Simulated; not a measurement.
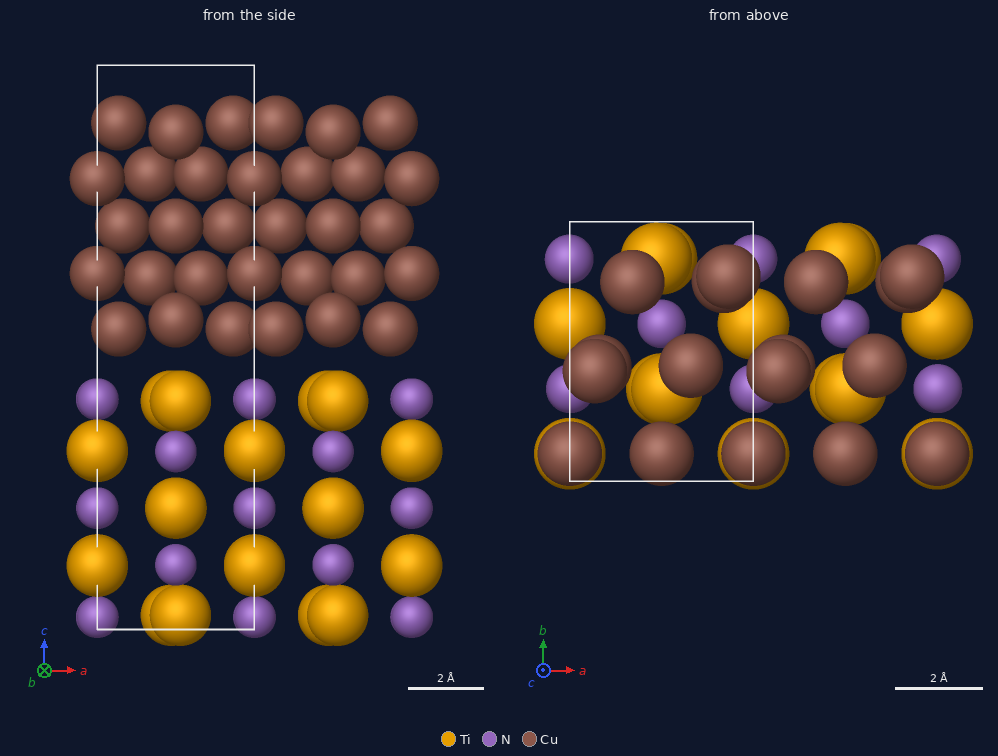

A spheres-only picture of a periodic stack of two materials, seen from the side and from above; the box is the simulation cell in a reduced setting, and 2×1 cells are drawn in the plane (a layer on the cell's face shows at both ends).

### Name the layers and the planes on which they meet.

TiN (1 1 0) (Fm-3m, 20 atoms) and Cu (1 1 0) (Fm-3m, 15 atoms).

### Give the in-plane cell and the period of the stack.

The in-plane vectors are 4.25 and 6.01 Å long, those of TiN, to which Cu is strained; the stack repeats after 15.2 Å.

The atoms and the stacking vector were relaxed with DFT PBE, scalar-relativistic, plane waves, PAW, the in-plane cell held. The two parents, named as they started, are listed structures, not always the stable forms, and thin layers can change their stacking on relaxation.

Cost: the PBE cell relaxation behind this (35 atoms in its input) took 53 min of wall time on 8 threads of Intel Xeon at 2.7 GHz, with a peak memory of 7.3 GiB. The host was shared, so the time is rough. The program was a development build.
